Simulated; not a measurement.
# Second-order quadrupolar lines: ⁶⁷Zn in ZnH₂O₂

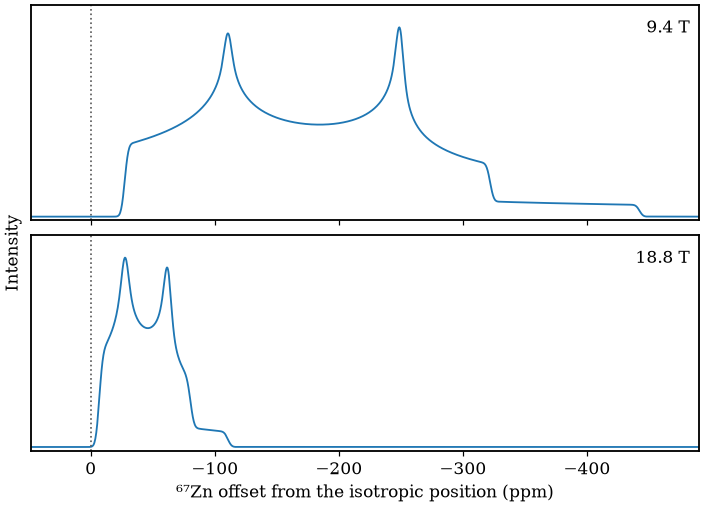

ZnH₂O₂ (space group P2₁2₁2₁, No. 19). The field gradients at the nuclei come from a PBEsol calculation by the program. ⁶⁷Zn has spin 5/2. Drawn is its central transition under fast spinning, to second order in the quadrupolar coupling, with 5.4 ppm of broadening; dotted lines mark the isotropic shift.

| site | neighbours | atoms in the computed cell | C_Q (MHz) | η |
| --- | --- | --- | --- | --- |
| Zn | four O at 1.97 to 1.99 Å | 4 | 4.27 | 0.34 |

One site gives one such line: its steps and horns come from crystallites in all orientations, not from several sites. The second-order effect pulls the line to the right of its isotropic position, the centre of gravity of Zn by 180.2 ppm at 9.4 T and by 45.1 ppm at 18.8 T. In ppm it falls with the square of the field, so the width shrinks by the same factor, 4.0.

Cost of the run (SCF and fields at the nuclei, PBEsol, ZnH2O2, 20 atoms, k-mesh 5×5×3, cutoff 420 eV): 8.6 s of wall time on 4 threads of Arm Neoverse V1, shared host.
